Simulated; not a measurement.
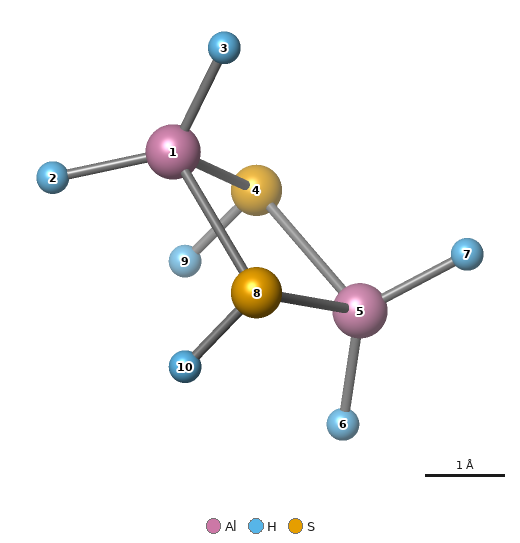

The input geometry (ball-and-stick view, seen at an oblique angle; atoms are numbered from 1 in the order of the input). Sticks mark near contacts. Bond lengths as drawn: Al–H 1.58 Å, Al–S 2.40 Å and H–S 1.35 Å.

Single-point calculation of Al2H6S2 (charge +1)

System: Al2H6S2, charge +1, multiplicity 2.
Method: UKS PBE-D4/def2-TZVP.

The geometry comes from this level: B3LYP-D4/def2-SVP.

### Input file
```yaml
crystal:
  periodic: [false, false, false]
  atoms:
    - {symbol: Al, position_ang: [-0.571381, -1.219415, 0.953688]}
    - {symbol: H, position_ang: [-2.089815, -1.054798, 1.359294]}
    - {symbol: H, position_ang: [0.408629, -2.388407, 1.356111]}
    - {symbol: S, position_ang: [0.576081, 0.831198, 1.445505]}
    - {symbol: Al, position_ang: [1.073135, 0.869443, -0.902988]}
    - {symbol: H, position_ang: [0.464128, 2.188941, -1.523746]}
    - {symbol: H, position_ang: [2.546489, 0.326909, -1.057367]}
    - {symbol: S, position_ang: [-0.385890, -0.963859, -1.426305]}
    - {symbol: H, position_ang: [-0.514441, 1.631017, 1.379328]}
    - {symbol: H, position_ang: [-1.506935, -0.221019, -1.583520]}
basis:
  gaussian: {orbitals: def2-TZVP, initial_orbitals: start.molden}
total_charge: 1
magnetization: {spin_polarized: true, initial_magnetization: 1}
hamiltonian: {xc: pbe, dispersion: d4}
scf: {omitted_lower_state_checks: [starts]}
output: {orbitals: {seedname: orbitals}}
```

Launch command:
```bash
dft run in.yaml --threads 4 --pin off --events-out ev --progress --plain --max-ram 3916MiB
```

### The program's output
```
Functional definition: PBE
  name "PBE"
  cite "Perdew, Burke & Ernzerhof, Phys. Rev. Lett. 77, 3865 (1996) doi:10.1103/PhysRevLett.77.3865"
  parent pbe
  parameter kappa = 0.804
  parameter beta = 0.06672455060314922
  exchange = pbe_x(kappa = kappa, mu = beta*pi^2/3)
  correlation = pbe_c(beta = beta)
these checks for a lower state are left out or cut short: starts
1304 factors; their error is unknown
mean field evaluation 1: about -34939.5750 eV, gradient 9.6e0 eV
mean field evaluation 2: about -34939.6907 eV, gradient 1.9e-1 eV
mean field evaluation 4: about -34939.6727 eV, gradient 5.7e-3 eV
mean field evaluation 8: about -34939.6727 eV, gradient 2.2e-5 eV
mean field -34939.67270978 eV, -1284.0092891237 hartree, gradient 4.9e-6 eV, S^2 0.752784; 0 other end points of the search recorded, 0 dependent functions left out
reference -34939.67276272 eV, -1284.0092910691 hartree; 32, 31 occupied and 152, 153 virtual orbitals, 1304 factors
Total energy: -34939.94319311 eV, -1284.0192292026 hartree
Checks for a lower state left out: starts
```

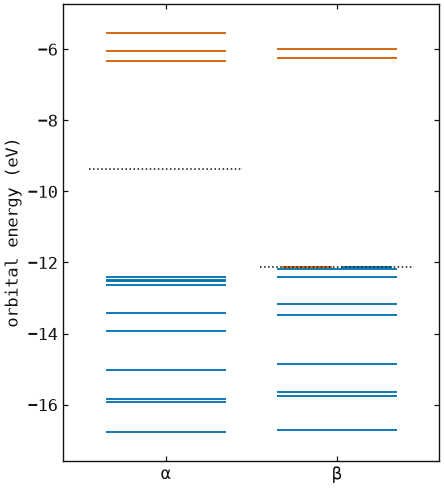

Orbital energies near the frontier for α and β spins; the dotted line parts filled from empty levels, and levels within 0.02 eV of each other stand side by side. α: highest filled −12.42 eV, lowest empty −6.33 eV, 6.09 eV apart; β: highest filled −12.12 eV, lowest empty −12.13 eV, −0.01 eV apart.

### Summary

```json
{"quantity": "outcome", "value": "converged"}
{"quantity": "total energy", "value": "−34939.9432 eV"}
{"quantity": "mean-field energy", "value": "−34939.6728 eV"}
{"quantity": "dispersion energy", "value": "−0.2704 eV"}
{"quantity": "⟨S²⟩", "value": "0.753"}
{"quantity": "SCF solution under orbital rotations", "value": "stable"}
{"quantity": "HOMO (either spin)", "value": "−12.12 eV"}
{"quantity": "LUMO (either spin)", "value": "−12.13 eV"}
{"quantity": "hardware", "value": "4 threads of Arm Neoverse V1, 95 GiB of memory available, shared host"}
{"quantity": "wall time", "value": "4.7 s (CPU time 17 s)"}
{"quantity": "peak memory", "value": "0.3 GiB"}
```
